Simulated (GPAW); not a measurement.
# The Al K edge of Al₂ZnSe₄

Al₂ZnSe₄ (space group I4̄, No. 82), with a = 5.503 Å and c = 10.900 Å. Nearest to the absorbing atom are four Se at 2.38 Å. GPAW gave the spectrum, with LDA and dipole transitions into the empty bands. One of the 7 atoms of the repeated cell carries a full core hole. Each line is drawn as a Gaussian of 0.9 eV full width that widens to 3.5 eV at 25 eV.

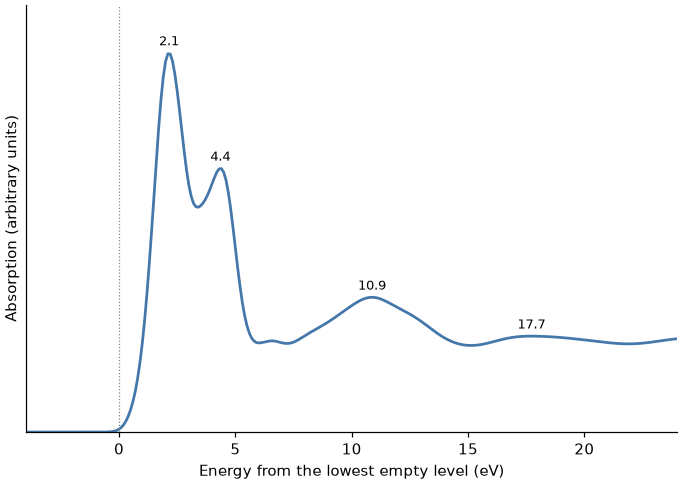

The strongest maximum lies 2.1 eV above the lowest empty level; further maxima stand at 4.4 eV, 10.9 eV and 17.7 eV (70 %, 36 % and 25 % of its height). With holes 5.5 Å apart the shape may not be converged with the size of the cell. The crystal has two inequivalent Al sites; this is the curve of one of them, while a measurement adds them all.

Values given without a source come from calculations.

Run times and hardware (GPAW, LDA, Al2ZnSe4, 7 atoms, cutoff 430 eV), all on 4 MPI ranks of Arm Neoverse V1, shared host:

| run | k-mesh | spectrum's k-mesh | empty bands | core hole | wall time |
| --- | --- | --- | --- | --- | --- |
| SCF | 6×6×6 | – | – | – | 35 s |
| core-level spectrum | 4×4×4 | 5×5×5 | 101 | FCH | 73 s |
